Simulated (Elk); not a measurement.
## Sn: what the settings do to the optical spectrum

Aim: to see which settings the spectrum of Sn depends on, and what each costs. The cell comes from an older database entry, whose edges can differ from later determinations, mostly by under a per cent.

Method: DFT, LDA, all-electron APW+lo, Dirac cores, scalar-relativistic bands, independent-particle optical response without local fields, in Elk 11.2.3 (patched build).

The database entry behind the starting cell differs from later determinations by our own check (about 0.15 % long, nanocrystals), so it need not match the best structure at ambient conditions.

## 1. Set-up

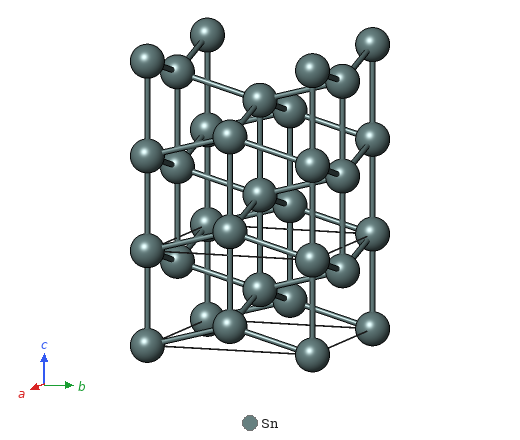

The starting structure, seen slightly off an axis (tin teal). 1×1×3 cells are drawn. This picture shows the conventional cell, with its axes. Some periodic images of atoms are drawn too.

As a file:

```cif
data_structure
_symmetry_space_group_name_H-M 'P 1'
_symmetry_Int_Tables_number 1
_cell_length_a 4.4259
_cell_length_b 4.4259
_cell_length_c 4.4259
_cell_angle_alpha 97.451
_cell_angle_beta 97.451
_cell_angle_gamma 137.787
_cell_volume 54.34
loop_
_atom_site_label
_atom_site_type_symbol
_atom_site_fract_x
_atom_site_fract_y
_atom_site_fract_z
_atom_site_occupancy
Sn1 Sn 0.75000 0.25000 0.50000 1
Sn2 Sn 0.00000 0.00000 0.00000 1
```

## 2. Ground state

The self-consistent density comes first; it also tells whether there is a gap, which decides the occupations and the need for a Drude term.

This step: DFT, LDA, all-electron APW+lo, Dirac cores, scalar-relativistic bands, ground state (Elk 11.2.3 (patched build)).

elk.in reads:

```
tasks
  0
  120

xctype
  3

nempty
  14

lorbcnd
  .true.

rgkmax
  7.0

swidth
  0.0018375

maxscl
  100

epsengy
  1e-05

sppath
  './'

avec
  -5.5173276831 5.5173276831 3.0118454974
  5.5173276831 -5.5173276831 3.0118454974
  5.5173276831 5.5173276831 -3.0118454974

atoms
  1
  'Sn.in'
  2
  0.7500000000 0.2500000000 0.5000000000   0.000 0.000 0.000
  0.0000000000 0.0000000000 0.0000000000   0.000 0.000 0.000

ngridk
  11 11 11
```

Started as:

```sh
$ OMP_NUM_THREADS=2 elk
```

Numbers of over 12 decimals in the logs are rounded to 6 here.

Log:

```text
┌─────────────────────────┐
│ Elk code version 11.2.3 │
└─────────────────────────┘

All units are atomic (Hartree, Bohr, etc.)

┌─────────────────────────────────────────────────┐
│ Ground-state run starting from atomic densities │
└─────────────────────────────────────────────────┘

Lattice vectors :
  -5.517327683       5.517327683       3.011845497
   5.517327683      -5.517327683       3.011845497
   5.517327683       5.517327683      -3.011845497

Reciprocal lattice vectors :
  0.1585346783E-16  0.5694047615       1.043078955
[...]
at k-point 52

Charges :
 core                        :    60.00000000
 valence                     :    40.00000000
 interstitial                :    3.734193860
 muffin-tins (core leakage)
  species : 1 (Sn)
   atom 1                    :    48.13290307     (  0.6241663194E-04)
   atom 2                    :    48.13290307     (  0.6241663194E-04)
 total in muffin-tins        :    96.26580614
 total calculated charge     :    99.99980705
 total charge                :    100.0000000
 error                       :   0.1929546253E-03

┌──────────────────────────────┐
│ Self-consistent loop stopped │
└──────────────────────────────┘

Wrote STATE.OUT
[key lines of the parts left out:]
total energy                :     -12347.524169921
```

Wall time 32 s (2 threads of Arm Neoverse V2, shared host); peak memory 0.1 GiB.

Numbers from this step:

* total energy: -12348 Ha
* Fermi energy: 6.140 eV
* DOS at the Fermi level: 1.071 states/eV/cell

There are states at the Fermi level within the smearing, so the occupations stay smeared and the carriers get a Drude term.

## 3. Independent particles

With the density converged, the vertical transitions are summed over the zone.

This step: DFT, LDA, all-electron APW+lo, Dirac cores, scalar-relativistic bands, independent-particle optical response without local fields (Elk 11.2.3 (patched build)).

Edit elk.in of step 2 so:

```diff
@@ -1,4 +1,10 @@
 tasks
-  0
-  120
+  121
+
+optcomp
+  1 1
+  3 3
+
+intraband
+  .true.
 
@@ -17,9 +23,7 @@
 swidth
-  0.0018375
+  0.0055124
 
-maxscl
-  100
-
-epsengy
-  1e-05
+wplot
+  400 100 0
+  0.0 1.10248
```

Started as:

```sh
$ OMP_NUM_THREADS=2 elk
```

Log:

```text
┌─────────────────────────────────┐
│ Elk code version 11.2.3 started │
└─────────────────────────────────┘

┌────────────────────┐
│ Current task : 121 │
└────────────────────┘

Info(findsymcrys): atomic basis shift (lattice) :
  0.6250000000      0.8750000000      0.7500000000
See GEOMETRY.OUT for new atomic positions

Info(dielectric):
 dielectric tensor written to EPSILON_ij.OUT
 optical conductivity written to SIGMA_ij.OUT
 plasma frequency written to PLASMA_ij.OUT
 for components
  i = 1, j = 1
  i = 3, j = 3

┌──────────────────┐
│ Elk code stopped │
└──────────────────┘
```

Run time: 9.1 s. Hardware: 2 threads; peak memory 0.04 GiB; 18 s of CPU time.

Read-outs, printed or worked out from the files:

| Property | Result |
| --- | --- |
| centre of weight of the strongest loss peak in the window | 13.92 eV |
| Drude plasma energy, first axis | 9.123 eV |

The Im ε has structure finer than the step of the table below, so its rows give means over 2 eV, whole bins alone (the curve runs from 0.3 to 28.9 eV). Peaks (eV: height): E ∥ x 1.1: 78.3; E ∥ z 1.0: 61.8.

Sum at mesh points, not converged in k. Table of Im ε by photon energy; means over each step:

| photon energy (eV) | E ∥ x | E ∥ z |
| --- | --- | --- |
| 2 | 24.3 | 27.4 |
| 4 | 5.86 | 7.36 |
| 6 | 2.50 | 1.76 |
| 8 | 0.892 | 0.786 |
| 10 | 0.533 | 0.492 |
| 12 | 0.279 | 0.317 |
| 14 | 0.166 | 0.179 |
| 16 | 0.105 | 0.0960 |
| 18 | 0.0731 | 0.0623 |
| 20 | 0.0651 | 0.0700 |
| 22 | 0.241 | 0.262 |
| 24 | 0.277 | 0.283 |
| 26 | 0.313 | 0.299 |

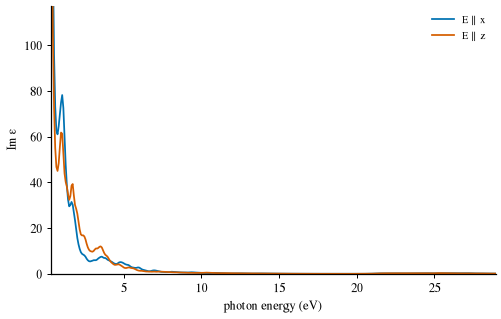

Im ε against photon energy. Below 1 eV the curve runs off the scale.

## 4. RPA with local fields

Local fields let the induced charge screen the field inside the cell, which as a rule lowers ε, most along directions where the density is uneven.

This step: DFT, LDA, all-electron APW+lo, Dirac cores, scalar-relativistic bands, RPA, optical limit (Elk 11.2.3 (patched build)).

Edit elk.in of step 3 so:

```diff
@@ -1,3 +1,9 @@
 tasks
-  121
+  320
+
+fxctype
+  1
+
+gmaxrf
+  3
```

Started as:

```sh
$ OMP_NUM_THREADS=2 elk
```

Log:

```text
┌─────────────────────────────────┐
│ Elk code version 11.2.3 started │
└─────────────────────────────────┘

┌────────────────────┐
│ Current task : 320 │
└────────────────────┘

Info(findsymcrys): atomic basis shift (lattice) :
  0.6250000000      0.8750000000      0.7500000000
See GEOMETRY.OUT for new atomic positions
```

The job ended after 11 min (2 threads; peak memory 0.12 GiB).

The run was cut off at its time limit.

## 5. Loss at larger momentum

The inverse dielectric function at finite momentum is what electrons and inelastic X-rays measure.

This step: DFT, LDA, all-electron APW+lo, Dirac cores, scalar-relativistic bands, RPA, finite momentum transfer (Elk 11.2.3 (patched build)).

Edit elk.in of step 4 so:

```diff
@@ -9,8 +9,4 @@
 
-optcomp
-  1 1
-  3 3
-
-intraband
-  .true.
+vecql
+  0.7272727273 0.0000000000 0.0000000000
 
@@ -33,3 +29,3 @@
   400 100 0
-  0.0 1.10248
+  0.0 1.46997
```

Started as:

```sh
$ OMP_NUM_THREADS=2 elk
```

Log:

```text
┌─────────────────────────────────┐
│ Elk code version 11.2.3 started │
└─────────────────────────────────┘

Info(elk): several copies of Elk may be running in this path
(this could be intentional, or result from a previous crash,
 or arise from an incorrect MPI compilation)

┌────────────────────┐
│ Current task : 320 │
└────────────────────┘

Info(findsymcrys): atomic basis shift (lattice) :
  0.6250000000      0.8750000000      0.7500000000
See GEOMETRY.OUT for new atomic positions
```

The job ended after 11 min (2 threads; peak memory 0.12 GiB).

The run was cut off at its time limit.

## 6. Broadening, 0.5 eV

In Elk the same width broadens the lines, damps the carriers and smears the Fermi surface, so the Drude weight can move with it.

This step: DFT, LDA, all-electron APW+lo, Dirac cores, scalar-relativistic bands, independent-particle optical response without local fields (Elk 11.2.3 (patched build)).

Edit elk.in of step 5 so:

```diff
@@ -1,12 +1,10 @@
 tasks
-  320
+  121
 
-fxctype
-  1
+optcomp
+  1 1
+  3 3
 
-gmaxrf
-  3
-
-vecql
-  0.7272727273 0.0000000000 0.0000000000
+intraband
+  .true.
 
@@ -25,3 +23,3 @@
 swidth
-  0.0055124
+  0.0183747
 
@@ -29,3 +27,3 @@
   400 100 0
-  0.0 1.46997
+  0.0 1.10248
```

Started as:

```sh
$ OMP_NUM_THREADS=2 elk
```

Log:

```text
┌─────────────────────────────────┐
│ Elk code version 11.2.3 started │
└─────────────────────────────────┘

Info(elk): several copies of Elk may be running in this path
(this could be intentional, or result from a previous crash,
 or arise from an incorrect MPI compilation)

┌────────────────────┐
│ Current task : 121 │
└────────────────────┘

Info(findsymcrys): atomic basis shift (lattice) :
  0.6250000000      0.8750000000      0.7500000000
See GEOMETRY.OUT for new atomic positions

Info(dielectric):
 dielectric tensor written to EPSILON_ij.OUT
 optical conductivity written to SIGMA_ij.OUT
 plasma frequency written to PLASMA_ij.OUT
 for components
  i = 1, j = 1
  i = 3, j = 3

┌──────────────────┐
│ Elk code stopped │
└──────────────────┘
```

It took 9.1 s on 2 threads; peak memory 0.04 GiB; 18 s of CPU time.

Read-outs, printed or worked out from the files:

```
centre of weight of the strongest loss peak in the window : 14.01 eV
Drude plasma energy, first axis                           : 9.372 eV
```

The Im ε, E ∥ x has structure finer than the step of the table below, so its rows give means over 2 eV, whole bins alone (the curve runs from 0.3 to 28.9 eV). Peaks (eV: height): base run 1.1: 78.3.

The runs together, line E ∥ x. Table of Im ε, E ∥ x by photon energy; means over each step:

| photon energy (eV) | base run | broadening, 0.5 eV |
| --- | --- | --- |
| 2 | 24.3 | 26.0 |
| 4 | 5.86 | 6.36 |
| 6 | 2.50 | 2.81 |
| 8 | 0.892 | 1.12 |
| 10 | 0.533 | 0.632 |
| 12 | 0.279 | 0.352 |
| 14 | 0.166 | 0.217 |
| 16 | 0.105 | 0.140 |
| 18 | 0.0731 | 0.103 |
| 20 | 0.0651 | 0.105 |
| 22 | 0.241 | 0.232 |
| 24 | 0.277 | 0.276 |
| 26 | 0.313 | 0.299 |

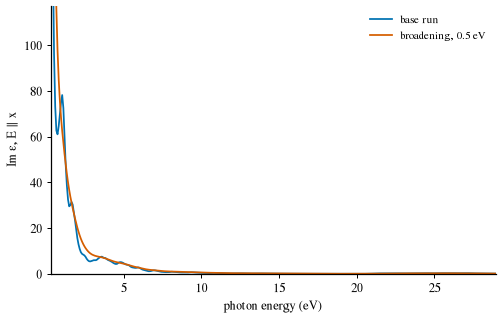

Im ε, E ∥ x against photon energy. Below 1 eV the curve runs off the scale.

The Drude plasma energy along the first axis goes from 9.12 to 9.37 eV and the centre of weight of the strongest loss peak goes from 13.9 to 14.0 eV, at about the same cost with the bands' step included (this step alone took 9.1 s, against 9.1 s).

## 7. Another setting tried

In this try the input is made faulty on purpose, to show what that does.

Edit elk.in of step 6 so:

```diff
@@ -23,3 +23,3 @@
 swidth
-  0.0183747
+  0.0003675
```

Started as:

```sh
$ OMP_NUM_THREADS=2 elk
```

Log:

```text
┌─────────────────────────────────┐
│ Elk code version 11.2.3 started │
└─────────────────────────────────┘

┌────────────────────┐
│ Current task : 121 │
└────────────────────┘

Info(findsymcrys): atomic basis shift (lattice) :
  0.6250000000      0.8750000000      0.7500000000
See GEOMETRY.OUT for new atomic positions

Info(dielectric):
 dielectric tensor written to EPSILON_ij.OUT
 optical conductivity written to SIGMA_ij.OUT
 plasma frequency written to PLASMA_ij.OUT
 for components
  i = 1, j = 1
  i = 3, j = 3

┌──────────────────┐
│ Elk code stopped │
└──────────────────┘
```

Run time: 9.1 s. Hardware: 2 threads; peak memory 0.04 GiB.

The run finished. A setting was moved off its sound value on purpose, so it serves as a test and not as the result.

The fault put into the input: a broadening far under the mesh's level spacing.

The cure is to go back to the base run's input.

The Drude plasma energy along the first axis goes from 9.12 to 6.50 eV and the centre of weight of the strongest loss peak goes from 13.9 to 12.6 eV, at about the same cost with the bands' step included (this step alone took 9.1 s, against 9.1 s). The lines are 0.01 eV wide here and 0.15 eV there, which moves peaks by itself.

The Im ε, E ∥ x has structure finer than the step of the table below, so its rows give means over 2 eV, whole bins alone (the curve runs from 0.3 to 28.9 eV). Peaks (eV: height): sound run 1.1: 78.3; this run 0.8: 90.6, 1.1: 114, 1.2: 99.9, 1.4: 34.5, 1.6: 55.3.

The runs together, line E ∥ x. Table of Im ε, E ∥ x by photon energy; means over each step:

| photon energy (eV) | sound run | this run |
| --- | --- | --- |
| 2 | 24.3 | 20.2 |
| 4 | 5.86 | 5.76 |
| 6 | 2.50 | 2.40 |
| 8 | 0.892 | 0.938 |
| 10 | 0.533 | 0.469 |
| 12 | 0.279 | 0.264 |
| 14 | 0.166 | 0.131 |
| 16 | 0.105 | 0.0944 |
| 18 | 0.0731 | 0.0580 |
| 20 | 0.0651 | 0.0452 |
| 22 | 0.241 | 0.240 |
| 24 | 0.277 | 0.274 |
| 26 | 0.313 | 0.325 |

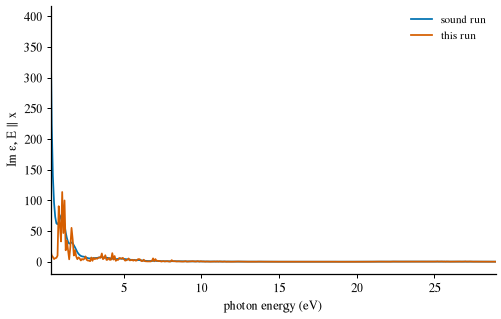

Im ε, E ∥ x against photon energy.

## 8. Ground state for the next step

The next step needs wave functions with its own mesh, basis or number of states, so the ground state is restarted with them.

This step: DFT, LDA, all-electron APW+lo, Dirac cores, scalar-relativistic bands, ground state (Elk 11.2.3 (patched build)).

Edit elk.in of step 7 so:

```diff
@@ -1,10 +1,4 @@
 tasks
-  121
-
-optcomp
-  1 1
-  3 3
-
-intraband
-  .true.
+  1
+  120
 
@@ -14,3 +8,3 @@
 nempty
-  14
+  24
 
@@ -23,7 +17,9 @@
 swidth
-  0.0003675
+  0.0018375
 
-wplot
-  400 100 0
-  0.0 1.10248
+maxscl
+  100
+
+epsengy
+  1e-05
```

Started as:

```sh
$ OMP_NUM_THREADS=2 elk
```

Log:

```text
ed eigenvalues :     -7455.3045260648
 electron kinetic            :      12995.434822194
 core electron kinetic       :      12518.512353784
 Coulomb                     :     -25023.007406627
 Coulomb potential           :     -20026.439960833
 nuclear-nuclear             :     -1257.7687404282
 electron-nuclear            :     -27530.356300369
 Hartree                     :      3765.1176341703
 Madelung                    :     -15009.787426211
 xc potential                :     -424.29938742568
[...]
at k-point 52

Charges :
 core                        :    60.00000000
 valence                     :    40.00000000
 interstitial                :    3.734193859
 muffin-tins (core leakage)
  species : 1 (Sn)
   atom 1                    :    48.13290307     (  0.6241663226E-04)
   atom 2                    :    48.13290307     (  0.6241663226E-04)
 total in muffin-tins        :    96.26580614
 total calculated charge     :    99.99980705
 total charge                :    100.0000000
 error                       :   0.1929546259E-03

┌──────────────────────────────┐
│ Self-consistent loop stopped │
└──────────────────────────────┘

Wrote STATE.OUT
[key lines of the parts left out:]
total energy                :     -12347.524169896
```

Wall time 9.6 s (2 threads); peak memory 0.12 GiB.

## 9. More empty states

Transitions reach only as high as the empty bands summed, and the bands left out also lower the static response.

This step: DFT, LDA, all-electron APW+lo, Dirac cores, scalar-relativistic bands, independent-particle optical response without local fields (Elk 11.2.3 (patched build)).

Edit elk.in of step 8 so:

```diff
@@ -1,4 +1,10 @@
 tasks
-  1
-  120
+  121
+
+optcomp
+  1 1
+  3 3
+
+intraband
+  .true.
 
@@ -17,9 +23,7 @@
 swidth
-  0.0018375
+  0.0055124
 
-maxscl
-  100
-
-epsengy
-  1e-05
+wplot
+  400 100 0
+  0.0 1.46997
```

Started as:

```sh
$ OMP_NUM_THREADS=2 elk
```

Log:

```text
┌─────────────────────────────────┐
│ Elk code version 11.2.3 started │
└─────────────────────────────────┘

┌────────────────────┐
│ Current task : 121 │
└────────────────────┘

Info(findsymcrys): atomic basis shift (lattice) :
  0.6250000000      0.8750000000      0.7500000000
See GEOMETRY.OUT for new atomic positions

Info(dielectric):
 dielectric tensor written to EPSILON_ij.OUT
 optical conductivity written to SIGMA_ij.OUT
 plasma frequency written to PLASMA_ij.OUT
 for components
  i = 1, j = 1
  i = 3, j = 3

┌──────────────────┐
│ Elk code stopped │
└──────────────────┘
```

It took 18 s on 2 threads; peak memory 0.04 GiB; 35 s of CPU time.

Read-outs, printed or worked out from the files:

* centre of weight of the strongest loss peak in the window: 13.54 eV
* Drude plasma energy, first axis: 9.123 eV

The runs together, line E ∥ x. Table of Im ε, E ∥ x by photon energy; read off at these points:

| photon energy (eV) | base run | more empty states |
| --- | --- | --- |
| 1.05 | 78.3 | 76.1 |
| 2.50 | 7.93 | 7.88 |
| 5.00 | 4.69 | 4.69 |
| 7.50 | 0.892 | 0.892 |
| 10.00 | 0.486 | 0.487 |
| 12.50 | 0.272 | 0.272 |
| 15.00 | 0.108 | 0.108 |
| 17.50 | 0.0743 | 0.0745 |
| 20.00 | 0.0576 | 0.0578 |
| 22.50 | 0.273 | 0.273 |
| 25.00 | 0.273 | 0.275 |
| 27.50 | 0.264 | 0.266 |

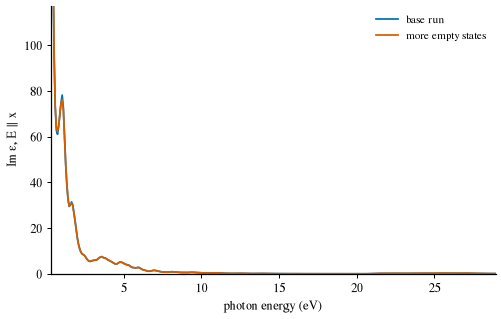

Im ε, E ∥ x, plotted against photon energy. Below 1 eV the curve runs off the scale.

The Drude plasma energy along the first axis stays at 9.12 eV and the centre of weight of the strongest loss peak goes from 13.9 to 13.5 eV, in 66 % of the base run's time with the bands' step included (this step alone took 18 s, against 9.1 s). Some of the saving comes from restarting its ground state from the converged density.

## 10. The ladder

Missteps, static runs and runs along another axis are left out of this table.

Times include the step that made the bands; memory is that of the last step alone.

Times are for 2 threads of Arm Neoverse V2, shared host. The runs compared:

| no. | run | Drude plasma energy, first axis (eV) | centre of weight of the strongest loss peak in the window (eV) | time | memory (GiB) |
| --- | --- | --- | --- | --- | --- |
| 1 | independent particles | 9.123 | 13.92 | 41 s | 0.04 |
| 2 | broadening, 0.5 eV | 9.372 | 14.01 | 41 s | 0.04 |
| 3 | more empty states | 9.123 | 13.54 | 27 s | 0.04 |

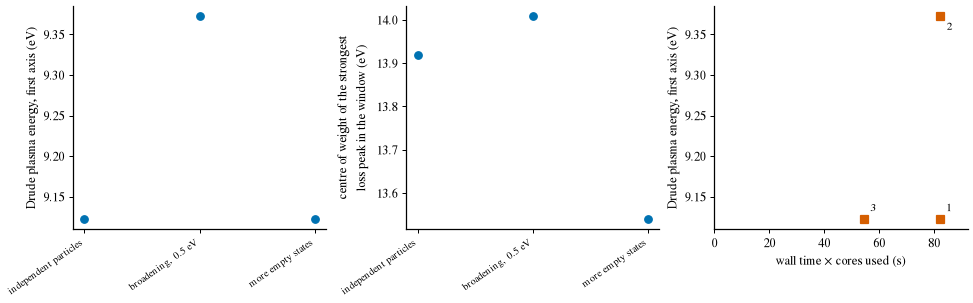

The series as plots; the last panel sets the first result against cost, with the runs numbered as in the table.

## 11. Outcome

- Drude plasma energy, first axis: 9.12 eV
- centre of weight of the strongest loss peak in the window, first axis: 13.9 eV

**Reading.** The Drude plasma energy along the first axis, missteps apart, moves most in “broadening, 0.5 eV” (+3 %). It changes by under 1 % in “more empty states”. Along x the bare Drude plasma energy is 9.1 eV; Re ε first rises through zero at 13.62 eV, higher, since interband strength adds to the carriers'. Across the runs of step 10 the Drude plasma energy, first axis runs from 9.12 eV (independent particles) to 9.37 eV (broadening, 0.5 eV), while the wall time spans a factor of 1.5. The carriers' damping of 0.15 eV is typed, not computed; at 0.8 eV the carriers give 37 % of Im ε along the first axis; the rest comes from the sum over bands, which at low energy also holds close bands and the noise of the mesh. Spin-orbit coupling is left out although heavy atoms are present. The curves end at 29 eV, about where the summed bands run out. In the base run the sum runs over mesh points 0.20 Å⁻¹ apart with no interpolation, so peaks are partly noise of the mesh, and the Drude plasma energy, a sum over the Fermi surface, isn't converged. Besides steps told in other documents, this task had 2 steps that ran out of time; those not told in a step above aren't shown.

[Machine, clock and banner lines and Python warnings are left out of the logs.]

[Logs are printed without paths, hosts, clocks, repeated set-up lines and the standing remarks that a program may print on its own settings, such as how far it seeks lower states.]

[Hosts, paths, dates, database ids (printed as entryN), source tags and the programs' standing remarks are cut or masked in the printed files.]
